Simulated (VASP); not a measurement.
# A VASP study of GaS (PBEsol + D3(BJ)): structure first, properties next, part 5 of 7

Aim: relax GaS with PBEsol + D3(BJ), compute its properties on that cell and hold them against experiment. The start is a cell from a database of measured crystal structures.

VASP 6.6.1, plane waves and PAW; the level of theory is named at each step.

So far, least gap on mesh and path (eV): step 5 (band structure (PBEsol + D3(BJ))) 1.28. The relaxed cell has a = 3.532, c = 14.994 Å (conventional setting).

## 8. Optical spectrum (PBEsol + D3(BJ))

Level of this step: PBEsol with D3(BJ); plane waves and PAW (Ga_d, S) (VASP).

LOPTICS sums transitions from filled to empty bands. The mesh is finer than in the run before. NBANDS is raised for it.

INCAR

```
SYSTEM = GaS
PREC = Accurate
ENCUT = 400
EDIFF = 1E-06
NELM = 100
ISMEAR = 0
SIGMA = 0.05
LREAL = .FALSE.
ALGO = Normal
GGA = PS
IVDW = 12
NBANDS = 102
LORBIT = 11
LWAVE = .FALSE.
LCHARG = .FALSE.
KPAR = 4
LOPTICS = .TRUE.
NEDOS = 1500
CSHIFT = 0.1
```

POSCAR

```
GaS
1.0
    3.5318761398      0.0000000000      0.0000000000
   -1.7659380699      3.0586944601      0.0000000000
    0.0000000000      0.0000000000     14.9942721555
Ga S
4 4
Direct
    0.3333333333      0.6666666667      0.1694662633
    0.6666666667      0.3333333333      0.6694662633
    0.3333333333      0.6666666667      0.3305337367
    0.6666666667      0.3333333333      0.8305337367
    0.3333333333      0.6666666667      0.5967427434
    0.6666666667      0.3333333333      0.0967427434
    0.3333333333      0.6666666667      0.9032572566
    0.6666666667      0.3333333333      0.4032572566
```

KPOINTS

```
Automatic mesh
0
Gamma
9 9 2
0 0 0
```

The projector-augmented-wave data sets are Ga_d and S (PBE family, release 64).

Launch:

```bash
> mpirun -np 4 vasp_std
```

What it wrote:

```text
[... set-up lines as in an earlier step ...]
 entering main loop
       N       E                     dE             d eps       ncg     rms          rms(c)
DAV:   1     0.689242988856E+03    0.68924E+03   -0.20949E+04  6282   0.963E+02
DAV:   2     0.950125731692E+02   -0.59423E+03   -0.50138E+03  4896   0.324E+02
DAV:   3    -0.296568691949E+02   -0.12467E+03   -0.11970E+03  5948   0.100E+02
DAV:   4    -0.368815045847E+02   -0.72246E+01   -0.71667E+01  5688   0.252E+01
DAV:   5    -0.370600246586E+02   -0.17852E+00   -0.17843E+00  7152   0.400E+00    0.136E+01
DAV:   6    -0.362242167314E+02    0.83581E+00   -0.37388E-01  8038   0.878E+00    0.901E+00
DAV:   7    -0.361112293708E+02    0.11299E+00   -0.41023E-01  6180   0.249E+00    0.107E+00
DAV:   8    -0.361020944005E+02    0.91350E-02   -0.89219E-02  5852   0.141E+00    0.114E+00
DAV:   9    -0.361025738855E+02   -0.47948E-03   -0.91292E-03  5860   0.320E-01    0.411E-01
DAV:  10    -0.361021184901E+02    0.45540E-03   -0.98552E-04  6332   0.124E-01    0.854E-02
DAV:  11    -0.361022401805E+02   -0.12169E-03   -0.27915E-04  5542   0.451E-02    0.509E-02
DAV:  12    -0.361022326497E+02    0.75308E-05   -0.17103E-05  6380   0.159E-02    0.461E-02
DAV:  13    -0.361022360626E+02   -0.34129E-05   -0.63652E-06  5254   0.639E-03    0.360E-03
DAV:  14    -0.361022361472E+02   -0.84612E-07   -0.34356E-07  4436   0.246E-03
   1 F= -.38158355E+02 E0= -.38158355E+02  d E =-.226967E-11
 optical routines
 imaginary and real dielectric function
 recalculating local potential from charge density
 direction            1
 direction            2
 direction            3
```

The job ended after 41 s (4 MPI ranks of Intel Xeon 6975P-C (Granite Rapids), shared host; peak memory 2.1 GiB; 2.6 min of CPU time).

OUTCAR, selected parts (step 8):

```text
   k-points           NKPTS =     24   k-points in BZ     NKDIM =     24   number of bands    NBANDS=    102

   NELECT =      76.0000    total number of electrons

 E-fermi :   4.7970

 k-point     1 :       0.0000    0.0000    0.0000
  band No.  band energies     occupation
    ...
     34       3.0126      2.00000
     35       3.0126      2.00000
     36       3.1171      2.00000
     37       3.1171      2.00000
     38       4.5839      2.00000
     39       6.3369      0.00000
     40       7.0861      0.00000
     41       7.3710      0.00000
     42       7.6815      0.00000
     43       9.1070      0.00000
    ...

 Edisp (eV)   -2.05612

  Total      -0.13250    -0.13250     0.00928     0.00000    -0.00000     0.00000
  in kB      -1.31059    -1.31059     0.09178     0.00000    -0.00000     0.00000
  external pressure =       -0.84 kB  Pullay stress =        0.00 kB

 POSITION                                       TOTAL-FORCE (eV/Angst)
 -----------------------------------------------------------------------------------
     -0.00000      2.03913      2.54102        -0.000000     -0.000000      0.001209
      1.76594      1.01956     10.03816        -0.000000      0.000000      0.001209
     -0.00000      2.03913      4.95611         0.000000     -0.000000     -0.001209
      1.76594      1.01956     12.45325         0.000000      0.000000     -0.001209
     -0.00000      2.03913      8.94772         0.000000     -0.000000     -0.008522
      1.76594      1.01956      1.45059        -0.000000      0.000000     -0.008522
     -0.00000      2.03913     13.54369         0.000000     -0.000000      0.008522
      1.76594      1.01956      6.04655        -0.000000      0.000000      0.008522
 -----------------------------------------------------------------------------------
    total drift:                               -0.000000      0.000000      0.000000

  FREE ENERGIE OF THE ION-ELECTRON SYSTEM (eV)
  ---------------------------------------------------
  free  energy   TOTEN  =       -38.1583545307 eV

  energy  without entropy=      -38.1583545307  energy(sigma->0) =      -38.15835453

 plasma frequency squared (from intraband transitions) (eV^2)
  --------------------------------------------------------------------------------------
       0.000       0.000       0.000
      -0.000       0.000       0.000
       0.000       0.000       0.000

[... 9 parts as in an earlier step ...]

[... 7 further parts left out ...]
```

These are independent-particle spectra without excitons or local fields, and fine structure depends on the mesh and on CSHIFT.

This step gave:

```yaml
bands: 102
irreducible_k_points: 24
fermi_energy: 4.797 eV
pressure: -0.08431 GPa
```

The imaginary dielectric function has structure finer than the step of the table below, so its rows give means over 2 eV, whole bins alone (the curve runs from 0 to 25.0 eV). Peaks (eV: height): xx 5.1: 18.6, 6.6: 10.3; zz 2.6: 3.57, 3.8: 13.4, 4.2: 15.4, 5.7: 10.9, 6.7: 10.4.

Imaginary dielectric function against photon energy; means over each step:

| photon energy (eV) | xx | zz |
| --- | --- | --- |
| 2 | 0.319 | 1.02 |
| 4 | 8.47 | 9.65 |
| 6 | 12.3 | 8.25 |
| 8 | 5.79 | 5.23 |
| 10 | 2.23 | 2.80 |
| 12 | 1.19 | 1.72 |
| 14 | 0.599 | 0.921 |
| 16 | 0.422 | 0.511 |
| 18 | 0.312 | 0.397 |
| 20 | 0.308 | 0.341 |
| 22 | 0.204 | 0.196 |

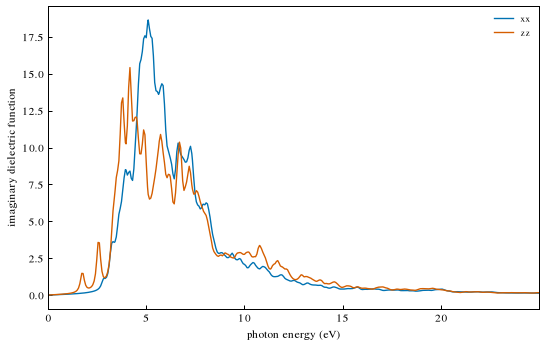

Imaginary dielectric function against photon energy.

Table of real dielectric function by photon energy:

| photon energy (eV) | xx | zz |
| --- | --- | --- |
| 0 | 7.99 | 8.03 |
| 1 | 8.26 | 8.45 |
| 2 | 9.31 | 9.17 |
| 3 | 12.5 | 12.3 |
| 4 | 12.5 | 9.99 |
| 5 | 7.70 | 0.135 |
| 6 | -3.41 | 0.264 |
| 7 | -1.95 | -0.231 |
| 8 | -3.61 | -3.08 |
| 9 | -2.95 | -1.37 |
| 10 | -2.21 | -0.845 |
| 11 | -1.79 | -1.76 |
| 12 | -1.55 | -1.46 |
| 13 | -0.986 | -0.962 |
| 14 | -0.782 | -0.884 |
| 15 | -0.396 | -0.513 |
| 16 | -0.246 | -0.294 |
| 17 | -0.115 | -0.108 |
| 18 | 0.0422 | 0.0360 |
| 19 | 0.208 | 0.162 |
| 20 | 0.194 | 0.0766 |
| 21 | 0.239 | 0.218 |
| 22 | 0.306 | 0.270 |
| 23 | 0.342 | 0.368 |
| 24 | 0.428 | 0.421 |

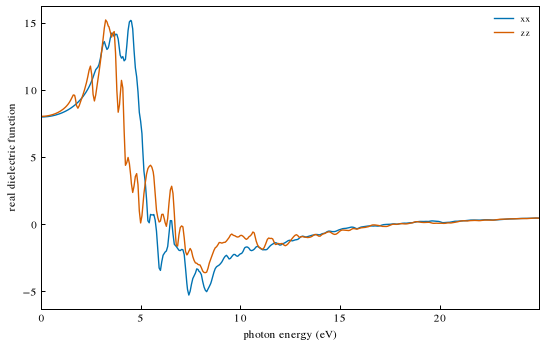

Real dielectric function against photon energy.

The mean of ε2 over directions passes 5 % of its top at 2.48 eV, against a least direct gap of 1.75 eV on this mesh, so the first direct transitions are weak, forbidden or few. The indirect gap (1.28 eV in the band run) doesn't show, since phonons are left out.

## 9. Band structure (PBEsol + D3(BJ) + SOC)

This step: PBEsol with D3(BJ), spin-orbit coupling; plane waves and PAW (Ga_d, S) (VASP 6.6.1).

Levels along the symmetry lines show where the bands peak and cross; KPOINTS_OPT computes them in the converged potential. Spin-orbit coupling needs spinors and the noncollinear program, where each band holds one electron.

INCAR

```
SYSTEM = GaS
PREC = Accurate
ENCUT = 400
EDIFF = 1E-06
NELM = 100
ISMEAR = 0
SIGMA = 0.05
LREAL = .FALSE.
ALGO = Normal
GGA = PS
IVDW = 12
LNONCOLLINEAR = .TRUE.
MAGMOM = 0 0 0 0 0 0 0 0 0 0 0 0 0 0 0 0 0 0 0 0 0 0 0 0
NBANDS = 94
GGA_COMPAT = .FALSE.
LASPH = .TRUE.
LSORBIT = .TRUE.
LORBIT = 11
LWAVE = .FALSE.
LCHARG = .FALSE.
KPAR = 2
NCORE = 2
```

POSCAR is that of step 8.

KPOINTS

```
Automatic mesh
0
Gamma
5 5 1
0 0 0
```

KPOINTS_OPT

```
Line mode
12
Line-mode
Reciprocal
  0.00000000   0.00000000   0.00000000 GAMMA
  0.50000000   0.00000000   0.00000000 M

  0.50000000   0.00000000   0.00000000 M
  0.33333333   0.33333333   0.00000000 K

  0.33333333   0.33333333   0.00000000 K
  0.00000000   0.00000000   0.00000000 GAMMA

  0.00000000   0.00000000   0.00000000 GAMMA
  0.00000000   0.00000000   0.50000000 A

  0.00000000   0.00000000   0.50000000 A
  0.50000000   0.00000000   0.50000000 L

  0.50000000   0.00000000   0.50000000 L
  0.33333333   0.33333333   0.50000000 H

  0.33333333   0.33333333   0.50000000 H
  0.00000000   0.00000000   0.50000000 A

  0.50000000   0.00000000   0.50000000 L
  0.50000000   0.00000000   0.00000000 M

  0.33333333   0.33333333   0.00000000 K
  0.33333333   0.33333333   0.50000000 H
```

Launch:

```bash
> mpirun -np 4 vasp_ncl
```

What it wrote:

```text
[banner, memory and clock lines left out]
running    4 mpi-ranks, on    1 nodes
 distrk:  each k-point on    2 cores,    2 groups
 distr:  one band on    2 cores,    1 groups

 POSCAR found type information on POSCAR GaS
 POSCAR found :  2 types and       8 ions
 [... a notice as in an earlier step ...]

 LDA part: xc-table for (Slater+PW92), standard interpolation
 POSCAR, INCAR and KPOINTS ok, starting setup
 FFT: planning ... GRIDC
 FFT: planning ... GRID_SOFT
 FFT: planning ... GRID
 WAVECAR not read
 entering main loop
       N       E                     dE             d eps       ncg     rms          rms(c)
DAV:   1     0.831868451641E+03    0.83187E+03   -0.27579E+04  1016   0.210E+03
DAV:   2     0.154602400338E+03   -0.67727E+03   -0.64739E+03   972   0.623E+02
DAV:   3    -0.183995811789E+02   -0.17300E+03   -0.16413E+03  1224   0.206E+02
DAV:   4    -0.358364531044E+02   -0.17437E+02   -0.17196E+02  1128   0.669E+01
DAV:   5    -0.370100859188E+02   -0.11736E+01   -0.11697E+01  1464   0.182E+01    0.138E+01
DAV:   6    -0.361558169743E+02    0.85427E+00   -0.14660E+00  1448   0.197E+01    0.868E+00
DAV:   7    -0.360643986292E+02    0.91418E-01   -0.13002E+00  1168   0.706E+00    0.120E+00
DAV:   8    -0.360552135313E+02    0.91851E-02   -0.30267E-01  1176   0.618E+00    0.151E+00
DAV:   9    -0.360573542332E+02   -0.21407E-02   -0.42686E-02  1288   0.120E+00    0.434E-01
DAV:  10    -0.360564446782E+02    0.90956E-03   -0.32484E-03  1328   0.620E-01    0.254E-01
DAV:  11    -0.360562066370E+02    0.23804E-03   -0.21508E-03  1088   0.224E-01    0.255E-01
DAV:  12    -0.360562479060E+02   -0.41269E-04   -0.35137E-04  1328   0.138E-01    0.344E-02
DAV:  13    -0.360562474976E+02    0.40844E-06   -0.44593E-05  1264   0.549E-02    0.109E-02
DAV:  14    -0.360562504166E+02   -0.29190E-05   -0.23152E-05  1168   0.304E-02    0.177E-02
DAV:  15    -0.360562504865E+02   -0.69855E-07   -0.15571E-06   848   0.903E-03
   1 F= -.38112369E+02 E0= -.38112369E+02  d E =-.622650E-11  mag=     0.0000     0.0000     0.0000
 Start KPOINTS_OPT (optional k-point list driver)
k-point batch [1-5\108]
       N       E                     dE             ncg
DAV:   1     0.218961899724E+04    0.14835E+04     1046
DAV:   2    -0.125322627020E+04   -0.34428E+04     1004
DAV:   3    -0.212311835708E+04   -0.86989E+03     1264
DAV:   4    -0.220393376308E+04   -0.80815E+02     1120
DAV:   5    -0.221002535679E+04   -0.60916E+01     1536
DAV:   6    -0.221009531358E+04   -0.69957E-01     1206
DAV:   7    -0.221009910409E+04   -0.37905E-02     1560
DAV:   8    -0.221009913586E+04   -0.31771E-04     1196
DAV:   9    -0.221009913699E+04   -0.11350E-05      968
DAV:  10    -0.221009913710E+04   -0.10631E-06      724
[...]
k-point batch [106-108\108]
       N       E                     dE             ncg
DAV:   1     0.609906306195E+04   -0.62697E+04      618
DAV:   2     0.408344725180E+04   -0.20156E+04      564
DAV:   3     0.355704731790E+04   -0.52640E+03      696
DAV:   4     0.350401020530E+04   -0.53037E+02      608
DAV:   5     0.349931018281E+04   -0.47000E+01      856
DAV:   6     0.349924932575E+04   -0.60857E-01      696
DAV:   7     0.349924667397E+04   -0.26518E-02      848
DAV:   8     0.349924663310E+04   -0.40870E-04      696
DAV:   9     0.349924663190E+04   -0.12021E-05      688
DAV:  10     0.349924663185E+04   -0.48052E-07      392
```

Wall time 5.1 min (4 MPI ranks); peak memory 1.4 GiB.

OUTCAR, selected parts (step 9):

```text
   k-points           NKPTS =      5   k-points in BZ     NKDIM =      5   number of bands    NBANDS=     94

   NELECT =      76.0000    total number of electrons

 E-fermi :   4.8104

 k-point     1 :       0.0000    0.0000    0.0000
  band No.  band energies     occupation
    ...
     72       3.0911      1.00000
     73       3.1642      1.00000
     74       3.1642      1.00000
     75       4.5924      1.00000
     76       4.5924      1.00000
     77       6.3479      0.00000
     78       6.3479      0.00000
     79       7.0961      0.00000
     80       7.0961      0.00000
     81       7.3750      0.00000
    ...

 Edisp (eV)   -2.05612

  Total       0.01911     0.01911     0.09540     0.00000     0.00000     0.00000
  in kB       0.18899     0.18899     0.94364     0.00000     0.00000     0.00000
  external pressure =        0.44 kB  Pullay stress =        0.00 kB

 POSITION                                       TOTAL-FORCE (eV/Angst)
 -----------------------------------------------------------------------------------
     -0.00000      2.03913      2.54102         0.000000     -0.000000      0.002895
      1.76594      1.01956     10.03816        -0.000000      0.000000      0.002895
     -0.00000      2.03913      4.95611         0.000000      0.000000     -0.002895
      1.76594      1.01956     12.45325        -0.000000      0.000000     -0.002895
     -0.00000      2.03913      8.94772        -0.000000      0.000000      0.010660
      1.76594      1.01956      1.45059         0.000000     -0.000000      0.010660
     -0.00000      2.03913     13.54369        -0.000000      0.000000     -0.010660
      1.76594      1.01956      6.04655         0.000000      0.000000     -0.010660
 -----------------------------------------------------------------------------------
    total drift:                               -0.000000     -0.000000      0.000000

  FREE ENERGIE OF THE ION-ELECTRON SYSTEM (eV)
  ---------------------------------------------------
  free  energy   TOTEN  =       -38.1123688700 eV

  energy  without entropy=      -38.1123688700  energy(sigma->0) =      -38.11236887

 Spin-Orbit-Coupling matrix elements
 Ion:    1  E_soc:     -0.0114090
 Ion:    2  E_soc:     -0.0114090
 Ion:    3  E_soc:     -0.0114090
 Ion:    4  E_soc:     -0.0114090
 Ion:    5  E_soc:     -0.0018622
 Ion:    6  E_soc:     -0.0018622
 Ion:    7  E_soc:     -0.0018622
 Ion:    8  E_soc:     -0.0018622

 magnetization (x)
# of ion       s       p       d       tot
------------------------------------------
    1        0.000  -0.000   0.000  -0.000
    2       -0.000   0.000   0.000   0.000
    3       -0.000   0.000  -0.000   0.000
    4        0.000  -0.000   0.000  -0.000
    5        0.000   0.000   0.000   0.000
    6       -0.000  -0.000   0.000  -0.000
    7       -0.000  -0.000   0.000  -0.000
    8        0.000   0.000   0.000   0.000
--------------------------------------------------
tot         -0.000   0.000   0.000   0.000

 magnetization (y)
# of ion       s       p       d       tot
------------------------------------------
    1        0.000   0.000  -0.000  -0.000
    2        0.000   0.000   0.000   0.000
    3        0.000   0.000  -0.000  -0.000
    4        0.000   0.000   0.000   0.000
    5        0.000   0.000   0.000   0.000
    6        0.000  -0.000   0.000  -0.000
    7        0.000  -0.000   0.000  -0.000
    8        0.000   0.000   0.000   0.000
--------------------------------------------------
tot          0.000  -0.000   0.000  -0.000

 magnetization (z)
# of ion       s       p       d       tot
------------------------------------------
    1        0.000   0.000   0.000   0.000
    2        0.000   0.000   0.000   0.000
    3        0.000   0.000   0.000   0.000
    4        0.000   0.000   0.000   0.000
    5        0.000   0.000   0.000   0.000
    6        0.000   0.000   0.000   0.000
    7        0.000   0.000   0.000   0.000
    8        0.000   0.000   0.000   0.000
--------------------------------------------------
tot          0.000   0.000   0.000   0.000

[... 7 parts as in an earlier step ...]

[... 8 further parts left out ...]
```

LASPH is switched on together with spin-orbit coupling, so the change from the scalar run holds both.

Numbers from this step:

```
SCF cycles                        : 15
bands                             : 94
irreducible k-points              : 5
free energy (TOTEN)               : -38.11 eV
Fermi energy                      : 4.810 eV
pressure                          : 0.04405 GPa
least gap on mesh and path        : 1.283 eV
least direct gap on mesh and path : 1.755 eV
conduction bottom at k            : 0.5, 0, 0
```

On-site spin-orbit energy by atom:

| atom | on-site spin-orbit energy (eV) |
| --- | --- |
| Ga1 | -0.0114 |
| Ga2 | -0.0114 |
| Ga3 | -0.0114 |
| Ga4 | -0.0114 |
| S5 | -0.0019 |
| S6 | -0.0019 |
| S7 | -0.0019 |
| S8 | -0.0019 |

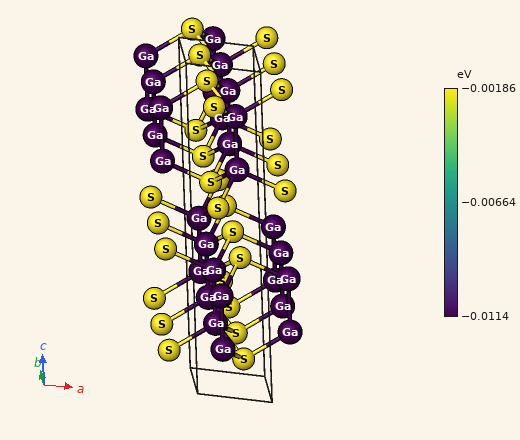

Atoms coloured by on-site spin-orbit energy. 1×3×1 cells are drawn. Some periodic images of atoms are drawn too.

The electronic bands at the labelled points (eV, zero at the valence-band top; v1 is the highest filled band, c1 the lowest empty one):

| point | v4 | v3 | v2 | v1 | c1 | c2 | c3 | c4 |
| --- | --- | --- | --- | --- | --- | --- | --- | --- |
| Γ | -1.43 | -1.43 | 0.00 | 0.00 | 1.76 | 1.76 | 2.50 | 2.50 |
| M | -2.54 | -2.54 | -1.83 | -1.83 | 1.28 | 1.28 | 1.51 | 1.51 |
| K | -2.18 | -2.18 | -2.16 | -2.16 | 1.33 | 1.33 | 2.05 | 2.05 |
| Γ | -1.43 | -1.43 | 0.00 | 0.00 | 1.76 | 1.76 | 2.50 | 2.50 |
| A | -0.85 | -0.85 | -0.85 | -0.85 | 2.25 | 2.25 | 2.25 | 2.25 |
| L | -2.18 | -2.18 | -2.18 | -2.18 | 1.55 | 1.55 | 1.55 | 1.55 |
| H | -1.99 | -1.99 | -1.97 | -1.97 | 1.62 | 1.62 | 1.64 | 1.64 |
| A | -0.85 | -0.85 | -0.85 | -0.85 | 2.25 | 2.25 | 2.25 | 2.25 |
| jump to L | -2.18 | -2.18 | -2.18 | -2.18 | 1.55 | 1.55 | 1.55 | 1.55 |
| M | -2.54 | -2.54 | -1.83 | -1.83 | 1.28 | 1.28 | 1.51 | 1.51 |
| jump to K | -2.18 | -2.18 | -2.16 | -2.16 | 1.33 | 1.33 | 2.05 | 2.05 |
| H | -1.99 | -1.99 | -1.97 | -1.97 | 1.62 | 1.62 | 1.64 | 1.64 |

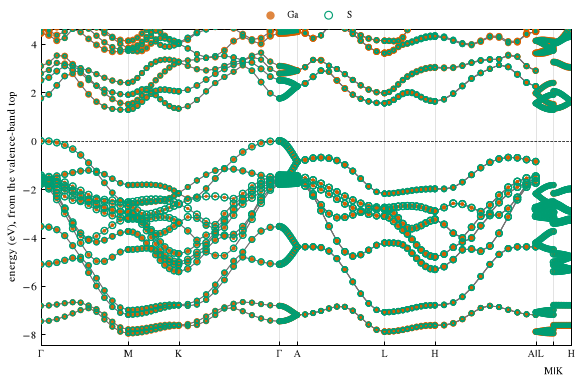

Electronic bands along the path; dots are coloured as in the legend, and their area grows with the weight.

The gap moves by -0.00 eV against PBEsol with D3(BJ), which ran on another mesh.

(Continued in part 6 of 7.)

[Lines on the potential files, build, host, timing and source positions are cut from VASP's logs without a mark.]

[Logs are printed without paths, hosts, clocks, repeated set-up lines and the standing remarks that a program may print on its own settings, such as how far it seeks lower states.]

[Hosts, paths, dates, database ids (printed as entryN), source tags and the programs' standing remarks are cut or masked in the printed files.]

[A measured line is paired with the nearest computed mode of its activity, which favours agreement.]

[In band tables of VASP the shares of atoms and orbitals are scaled to a sum of 1 inside the atoms' spheres.]
